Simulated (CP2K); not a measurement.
**PM6 run of CH2N2 (SMILES N#CN)**

What is the energy change on altering one bond length of CH2N2 at PM6? 

The results are computed with CP2K 2026.2.

4 further runs of the same task are left out: 3 that didn't finish, 1 set aside as unsound or not needed.

**What was measured.**

From NIST CCCBDB, for the gas: dipole moment 4.32 D.

The results are compared with them further down.

## (1) The system as given

The species is CH2N2 (5 atoms), meant as a singlet with charge 0. As SMILES, `N#CN`. The coordinates come from a PBE0-D4/def2-TZVP relaxation.

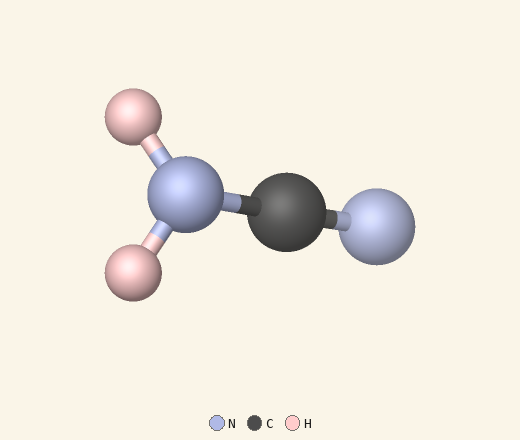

The structure, seen from a chosen angle (nitrogen light blue, carbon dark grey, hydrogen pink).

## (2) The energy at PM6

Input file qs.inp:

```
&FORCE_EVAL
   METHOD Quickstep
   &DFT
      &QS
         METHOD PM6
         EPS_DEFAULT 1.0E-10
         &SE
            &COULOMB
               CUTOFF [angstrom] 50
               RC_RANGE [angstrom] 0
            &END COULOMB
            &EXCHANGE
               CUTOFF [angstrom] 50
               RC_RANGE [angstrom] 0
            &END EXCHANGE
         &END SE
      &END QS
      &POISSON
         PERIODIC NONE
         POISSON_SOLVER ANALYTIC
      &END POISSON
      ! self-consistent field
      &SCF
         SCF_GUESS ATOMIC
         EPS_SCF 1.0E-07
         MAX_SCF 80
         ADDED_MOS 8
         &DIAGONALIZATION
            ALGORITHM STANDARD
         &END DIAGONALIZATION
         &MIXING
            METHOD DIRECT_P_MIXING
            ALPHA 0.4
         &END MIXING
      &END SCF
      ! extra output
      &PRINT
         &MOMENTS
            PERIODIC F
            REFERENCE COM
            MAX_MOMENT 1
         &END MOMENTS
         &MO ON
            ENERGIES T
            OCCUPATION_NUMBERS T
            NDIGITS 6
            &EACH
               QS_SCF 0
            &END EACH
            ADD_LAST NUMERIC
         &END MO
         &HIRSHFELD OFF
         &END HIRSHFELD
      &END PRINT
   &END DFT
   ! atoms, cell and kinds
   &SUBSYS
      &CELL
         ABC 13.3 14.5 14.3
         PERIODIC NONE
      &END CELL
      &COORD
         N      7.323905     5.977065     8.311075
         C      7.092835     6.723805     7.461915
         N      6.868135     7.561425     6.446895
         H      5.976095     7.452695     5.988925
         H      7.119515     8.522935     6.618995
      &END COORD
   &END SUBSYS
&END FORCE_EVAL

&GLOBAL
   PROJECT qs
   RUN_TYPE ENERGY
   PRINT_LEVEL MEDIUM
&END GLOBAL
```

On the command line:

```console
$ OMP_NUM_THREADS=1 cp2k.psmp -i qs.inp > qs.out 2>&1
```

Log:

```text
CP2K| version string:                                       CP2K version 2026.2
[...]
 GLOBAL| Method name                                                        CP2K
[...]
 GLOBAL| Run type                                                         ENERGY
[...]
 *** WARNING in qs_environment.F:2210 :: More added MOs requested than     ***
 *** available. The full set of unoccupied MOs will be used. Use           ***
 *** 'ADDED_MOS -1' to always use all available MOs and to get rid of this ***
[...]
                             - Atoms:                                          5
[...]
                             - Spherical basis functions:                     14
[...]
 Number of electrons:                                                         16
[...]
     1 P_Mix/Diag. 0.40E+00    0.0     0.81052711       -14.2342752669 -1.42E+01
[...]
    17 DIIS/Diag.  0.44E-07    0.0     0.00000006       -18.6591018854 -6.75E-14
  *** SCF run converged in    17 steps ***
  Core-core repulsion energy [eV]:                            712.18074163864321
  Core Hamiltonian energy [eV]:                              -817.29479267799854
  Two-electron integral energy [eV]:                         -805.25186556768847
  Electronic energy [eV]:                                   -1219.92072546184272
  Total energy [eV]:                                         -507.73998382319951
  Atomic reference energy [eV]:                               509.32787572811134
  Heat of formation [kcal/mol]:                                36.61766012631539
[...]
 SE_DIPOLE| Moment [Debye]          1.85609758      -3.18611003       2.04367627
 SE_DIPOLE| Derivative [a.u.]       0.00000000       0.00000000       0.00000000
 ENERGY| Total FORCE_EVAL ( QS ) energy [hartree]            -18.659101885436264
[...]
```

Run time: 0.28 s. Hardware: 1 thread of Arm Neoverse V1, shared host.

## (3) The distorted shape at the same level

Input file qs.inp:

```
&GLOBAL
  PROJECT qs
  RUN_TYPE ENERGY
  PRINT_LEVEL MEDIUM
&END

&FORCE_EVAL
  METHOD Quickstep
  &DFT
    # Quickstep
    &QS
      METHOD PM6
      EPS_DEFAULT 1.0E-10
      &SE
        &COULOMB
          CUTOFF [angstrom] 50
          RC_RANGE [angstrom] 0
        &END
        &EXCHANGE
          CUTOFF [angstrom] 50
          RC_RANGE [angstrom] 0
        &END
      &END
    &END
    # cluster boundary conditions
    &POISSON
      PERIODIC NONE
      POISSON_SOLVER ANALYTIC
    &END
    # self-consistent field
    &SCF
      SCF_GUESS ATOMIC
      EPS_SCF 1.0E-07
      MAX_SCF 80
      ADDED_MOS 8
      &DIAGONALIZATION
        ALGORITHM STANDARD
      &END
      &MIXING
        METHOD DIRECT_P_MIXING
        ALPHA 0.4
      &END
    &END
    # extra output
    &PRINT
      &MOMENTS
        PERIODIC F
        REFERENCE COM
        MAX_MOMENT 1
      &END
      &MO ON
        ENERGIES T
        OCCUPATION_NUMBERS T
        NDIGITS 6
        &EACH
          QS_SCF 0
        &END
        ADD_LAST NUMERIC
      &END
      &HIRSHFELD OFF
      &END
    &END
  &END
  # atoms, cell and kinds
  &SUBSYS
    &CELL
      ABC 13.4 14.8 14.6
      PERIODIC NONE
    &END
    &COORD
      N      7.407613     6.001412     8.613340
      C      7.176543     6.748152     7.764180
      N      6.884427     7.837079     6.444630
      H      5.992387     7.728348     5.986660
      H      7.135807     8.798589     6.616730
    &END
  &END
&END
```

On the command line:

```console
$ OMP_NUM_THREADS=1 cp2k.psmp -i qs.inp -o qs.out
```

Log:

```text
CP2K| version string:                                       CP2K version 2026.2
[...]
 GLOBAL| Method name                                                        CP2K
[...]
 GLOBAL| Run type                                                         ENERGY
[...]
 *** WARNING in qs_environment.F:2210 :: More added MOs requested than     ***
 *** available. The full set of unoccupied MOs will be used. Use           ***
 *** 'ADDED_MOS -1' to always use all available MOs and to get rid of this ***
[...]
                             - Atoms:                                          5
[...]
                             - Spherical basis functions:                     14
[...]
 Number of electrons:                                                         16
[...]
     1 P_Mix/Diag. 0.40E+00    0.0     0.88447930       -14.4506303469 -1.45E+01
[...]
    21 DIIS/Diag.  0.30E-07    0.0     0.00000004       -18.5881755475 -6.75E-14
  *** SCF run converged in    21 steps ***
  Core-core repulsion energy [eV]:                            653.40686416452445
  Core Hamiltonian energy [eV]:                              -809.99653592353275
  Two-electron integral energy [eV]:                         -698.44061651186632
  Electronic energy [eV]:                                   -1159.21684417946608
  Total energy [eV]:                                         -505.80998001494152
  Atomic reference energy [eV]:                               509.32787572811134
  Heat of formation [kcal/mol]:                                81.12460878867303
[...]
 SE_DIPOLE| Moment [Debye]          1.82394367      -2.76512994       1.38693145
 SE_DIPOLE| Derivative [a.u.]       0.00000000       0.00000000       0.00000000
 ENERGY| Total FORCE_EVAL ( QS ) energy [hartree]            -18.588175547458309
[...]
```

Run time: 0.28 s. Hardware: 1 thread of Arm Neoverse V1, shared host.

## (4) Outcome

At PM6:

| quantity | value |
| --- | --- |
| first shape: total energy | -18.65910 Eh |
| first shape: dipole moment | 4.22 D |
| first shape: HOMO energy | -10.58 eV |
| first shape: LUMO energy | 1.07 eV |
| first shape: HOMO–LUMO gap | 11.65 eV |
| first shape: heat of formation | 36.6 kcal/mol |
| distorted shape: total energy | -18.58818 Eh |
| distorted shape: dipole moment | 3.59 D |
| distorted shape: HOMO energy | -10.61 eV |
| distorted shape: LUMO energy | -0.34 eV |
| distorted shape: HOMO–LUMO gap | 10.28 eV |
| distorted shape: heat of formation | 81.1 kcal/mol |
| energy change with the C2–N3 bond stretched from 1.335 to 1.736 Å | 1.930 eV |

In words: With the C2–N3 bond stretched from 1.335 to 1.736 Å the energy rises by 1.93 eV (186 kJ/mol). The first shape isn't relaxed at this level, so the change isn't measured from a minimum. The measured dipole moment is 4.32 D (NIST CCCBDB); the computed value is 0.10 D (2.4 %) too low.
